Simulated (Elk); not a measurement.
# AgI (Iodargyrite): what the settings do to the optical spectrum

How far do the settings move the optical read-outs of AgI (Iodargyrite)? The cell comes from an older database entry, whose edges can differ from later determinations, mostly by under a per cent.

Method: DFT, PBE, all-electron APW+lo, Dirac cores, scalar-relativistic bands, independent-particle optical response without local fields, in Elk 11.2.3 (patched build).

The database entry behind the starting cell is an old determination (1935), so it need not match the best structure at ambient conditions.

## 1. Set-up

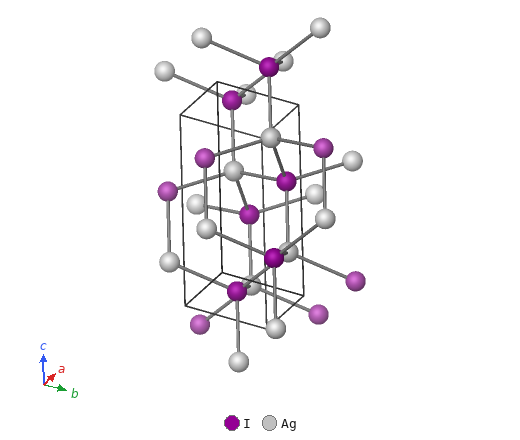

Start, viewed from a free direction; iodine purple, silver light grey. 2×1×1 cells are drawn. Some periodic images of atoms are drawn too.

Coordinates:

```cif
data_structure
_symmetry_space_group_name_H-M 'P6_3mc'
_symmetry_Int_Tables_number 186
_cell_length_a 4.5900
_cell_length_b 4.5900
_cell_length_c 7.5200
_cell_angle_alpha 90.000
_cell_angle_beta 90.000
_cell_angle_gamma 120.000
_cell_volume 137.21
loop_
_atom_site_label
_atom_site_type_symbol
_atom_site_symmetry_multiplicity
_atom_site_Wyckoff_symbol
_atom_site_fract_x
_atom_site_fract_y
_atom_site_fract_z
_atom_site_occupancy
I1 I 2 b 0.33333 0.66667 0.50000 1
Ag1 Ag 2 b 0.33333 0.66667 0.13000 1
```

## 2. Ground state

The self-consistent density comes first; it also tells whether there is a gap, which decides the occupations and the need for a Drude term.

This step: DFT, PBE, all-electron APW+lo, Dirac cores, scalar-relativistic bands, ground state (Elk 11.2.3 (patched build)).

Input file elk.in:

```
tasks
  0
  120

xctype
  20

nempty
  14

lorbcnd
  .true.

rgkmax
  7.0

swidth
  0.0018375

maxscl
  100

epsengy
  1e-05

sppath
  './'

avec
  8.673842912064 0.000000000000 0.000000000000
  -4.336921456032 7.511768310283 0.000000000000
  0.000000000000 0.000000000000 14.210740457186

atoms
  2
  'I.in'
  2
  0.333333333333 0.666666666667 0.500000000000   0.000 0.000 0.000
  0.666666666667 0.333333333333 0.000000000000   0.000 0.000 0.000
  'Ag.in'
  2
  0.333333333333 0.666666666667 0.130000000000   0.000 0.000 0.000
  0.666666666667 0.333333333333 0.630000000000   0.000 0.000 0.000

ngridk
  8 8 4
```

On the command line:

```sh
OMP_NUM_THREADS=4 elk
```

Numbers of over 12 decimals in the logs are rounded to 6 here.

Output:

```text
┌─────────────────────────┐
│ Elk code version 11.2.3 │
└─────────────────────────┘

All units are atomic (Hartree, Bohr, etc.)

┌─────────────────────────────────────────────────┐
│ Ground-state run starting from atomic densities │
└─────────────────────────────────────────────────┘

Lattice vectors :
   8.673842912       0.000000000       0.000000000
  -4.336921456       7.511768310       0.000000000
   0.000000000       0.000000000       14.21074046

Reciprocal lattice vectors :
  0.7243831103      0.4182227837      -0.000000000
[...]
muffin-tins (core leakage)
  species : 1 (I)
[...]
species : 2 (Ag)
   atom 1                    :    45.89572111     ( -0.3322612194E-06)
   atom 2                    :    45.89572111     ( -0.3322612194E-06)
 total in muffin-tins        :    193.7031213
 total calculated charge     :    199.9988647
 total charge                :    200.0000000
 error                       :   0.1135274230E-02

┌──────────────────────────────┐
│ Self-consistent loop stopped │
└──────────────────────────────┘

Warning : core states of species 1 leak from the muffin-tin :   0.1998052998E-03

Wrote STATE.OUT
[key lines of the parts left out:]
total energy                :     -24872.752890242
```

Wall time 53 s (4 threads of Arm Neoverse V2, shared host); peak memory 0.26 GiB; 3.4 min of CPU time.

Read-outs, printed or worked out from the files:

| Property | Result |
| --- | --- |
| total energy | -24873 Ha |
| Fermi energy | 3.007 eV |
| DOS at the Fermi level | 9.81e-7 states/eV/cell |
| gap on the k-mesh | 1.341 eV |
| direct gap on the mesh | 1.341 eV |

There is a gap, 1.34 eV on this mesh (points off the mesh can give less), so no carriers' term is needed.

## 3. Independent particles

With the density converged, the vertical transitions are summed over the zone.

This step: DFT, PBE, all-electron APW+lo, Dirac cores, scalar-relativistic bands, independent-particle optical response without local fields (Elk 11.2.3 (patched build)).

Edit elk.in of step 2 so:

```diff
@@ -1,4 +1,7 @@
 tasks
-  0
-  120
+  121
+
+optcomp
+  1 1
+  3 3
 
@@ -17,9 +20,7 @@
 swidth
-  0.0018375
+  0.0055124
 
-maxscl
-  100
-
-epsengy
-  1e-05
+wplot
+  400 100 0
+  0.0 0.80849
```

On the command line:

```sh
OMP_NUM_THREADS=4 elk
```

Output:

```text
┌─────────────────────────────────┐
│ Elk code version 11.2.3 started │
└─────────────────────────────────┘

Info(readinput): the functional depends on the density's gradient
 muffin-tin radial points multiplied by    2.00000
 (not where nrmtscf is given)

┌────────────────────┐
│ Current task : 121 │
└────────────────────┘

Info(findsymcrys): atomic basis shift (lattice) :
  0.6666666667      0.3333333333      0.5000000000
See GEOMETRY.OUT for new atomic positions

Info(dielectric):
 dielectric tensor written to EPSILON_ij.OUT
 optical conductivity written to SIGMA_ij.OUT
 for components
  i = 1, j = 1
  i = 3, j = 3

┌──────────────────┐
│ Elk code stopped │
└──────────────────┘
```

The job ended after 3.4 s (4 threads; peak memory 0.06 GiB).

Numbers from this step:

* electronic dielectric constant ε∞, mean over x, y and z (by symmetry where fewer were run): 5.617
* main peak of Im epsilon, first axis: 6.097 eV

The Im ε has structure finer than the step of the table below, so its rows give means over 2 eV, whole bins alone (the curve runs from 0 to 21.9 eV). Peaks (eV: height): E ∥ x 6.1: 8.42, 7.0: 7.70; E ∥ z 2.1: 2.24, 4.0: 5.87, 4.7: 6.03, 6.2: 9.12, 6.9: 7.45.

Values under the direct gap are tails of Lorentzian lines. Im ε against photon energy; means over each step:

```
photon energy (eV)  E ∥ x  E ∥ z
                 2   1.02   1.09
                 4   3.55   4.02
                 6   6.31   6.10
                 8   4.53   4.64
                10   1.98   1.99
                12   1.11   1.05
                14  0.901  0.935
                16  0.836  0.794
                18  0.541  0.537
                20  0.450  0.427
```

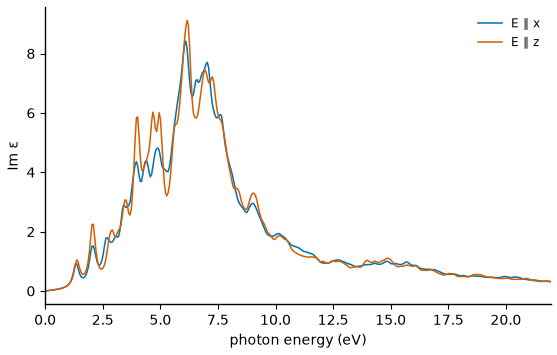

Im ε, plotted against photon energy.

## 4. RPA with local fields

Local fields let the induced charge screen the field inside the cell, which as a rule lowers ε, most along directions where the density is uneven.

This step: DFT, PBE, all-electron APW+lo, Dirac cores, scalar-relativistic bands, RPA, optical limit (Elk 11.2.3 (patched build)).

Edit elk.in of step 3 so:

```diff
@@ -1,3 +1,9 @@
 tasks
-  121
+  320
+
+fxctype
+  1
+
+gmaxrf
+  2.2
```

On the command line:

```sh
OMP_NUM_THREADS=4 elk
```

Output:

```text
┌─────────────────────────────────┐
│ Elk code version 11.2.3 started │
└─────────────────────────────────┘

Info(readinput): the functional depends on the density's gradient
 muffin-tin radial points multiplied by    2.00000
 (not where nrmtscf is given)

┌────────────────────┐
│ Current task : 320 │
└────────────────────┘

Info(findsymcrys): atomic basis shift (lattice) :
  0.6666666667      0.3333333333      0.5000000000
See GEOMETRY.OUT for new atomic positions
```

It took 18 min on 4 threads; peak memory 0.24 GiB.

The run was cut off at its time limit.

## 5. ALDA kernel

ALDA on top of RPA lets exchange and correlation respond too.

This step: DFT, PBE, all-electron APW+lo, Dirac cores, scalar-relativistic bands, linear-response TDDFT with the ALDA kernel, optical limit (Elk 11.2.3 (patched build)).

Edit elk.in of step 4 so:

```diff
@@ -4,3 +4,3 @@
 fxctype
-  1
+  3
```

On the command line:

```sh
OMP_NUM_THREADS=4 elk
```

Output:

```text
┌─────────────────────────────────┐
│ Elk code version 11.2.3 started │
└─────────────────────────────────┘

Info(readinput): the functional depends on the density's gradient
 muffin-tin radial points multiplied by    2.00000
 (not where nrmtscf is given)

Info(elk): several copies of Elk may be running in this path
(this could be intentional, or result from a previous crash,
 or arise from an incorrect MPI compilation)

┌────────────────────┐
│ Current task : 320 │
└────────────────────┘

Info(findsymcrys): atomic basis shift (lattice) :
  0.6666666667      0.3333333333      0.5000000000
See GEOMETRY.OUT for new atomic positions
```

The job ended after 18 min (4 threads; peak memory 0.24 GiB).

The run was cut off at its time limit.

## 6. Loss at finite momentum

The inverse dielectric function at finite momentum is what electrons and inelastic X-rays measure.

This step: DFT, PBE, all-electron APW+lo, Dirac cores, scalar-relativistic bands, RPA, finite momentum transfer (Elk 11.2.3 (patched build)).

Edit elk.in of step 5 so:

```diff
@@ -4,3 +4,3 @@
 fxctype
-  3
+  1
 
@@ -9,5 +9,4 @@
 
-optcomp
-  1 1
-  3 3
+vecql
+  0.250000000000 0.000000000000 0.000000000000
 
@@ -30,3 +29,3 @@
   400 100 0
-  0.0 0.80849
+  0.0 1.10248
```

On the command line:

```sh
OMP_NUM_THREADS=4 elk
```

Output:

```text
┌─────────────────────────────────┐
│ Elk code version 11.2.3 started │
└─────────────────────────────────┘

Info(readinput): the functional depends on the density's gradient
 muffin-tin radial points multiplied by    2.00000
 (not where nrmtscf is given)

┌────────────────────┐
│ Current task : 320 │
└────────────────────┘

Info(findsymcrys): atomic basis shift (lattice) :
  0.6666666667      0.3333333333      0.5000000000
See GEOMETRY.OUT for new atomic positions
```

Elapsed: 18 min, on 4 threads; peak memory 0.24 GiB.

The run was cut off at its time limit.

## 7. Outcome

| Quantity | Value |
| --- | --- |
| electronic dielectric constant ε∞, mean over x, y and z (by symmetry where fewer were run) (independent particles) | 5.62 |
| main peak of Im epsilon, first axis | 6.10 eV |

In words: On the mesh the gap is 1.34 eV and the least direct gap 1.34 eV. Excitons and phonon-assisted transitions are missing, and so are local fields; PBE gaps are as a rule too small, which pulls the onset down and ε∞ up. Spin-orbit coupling is left out although heavy atoms are present. The sum runs over mesh points, so small or evenly spaced maxima can still be ripples of the mesh. The mesh misses the corner K of the hexagonal zone, so gaps read from it can be too wide where band edges lie there. Besides steps told in other documents, this task had 3 steps that ran out of time; those not told in a step above aren't shown.

[Machine, clock and banner lines and Python warnings are left out of the logs.]

[Logs are printed without paths, hosts, clocks, repeated set-up lines and the standing remarks that a program may print on its own settings, such as how far it seeks lower states.]

[Hosts, paths, dates, database ids (printed as entryN), source tags and the programs' standing remarks are cut or masked in the printed files.]
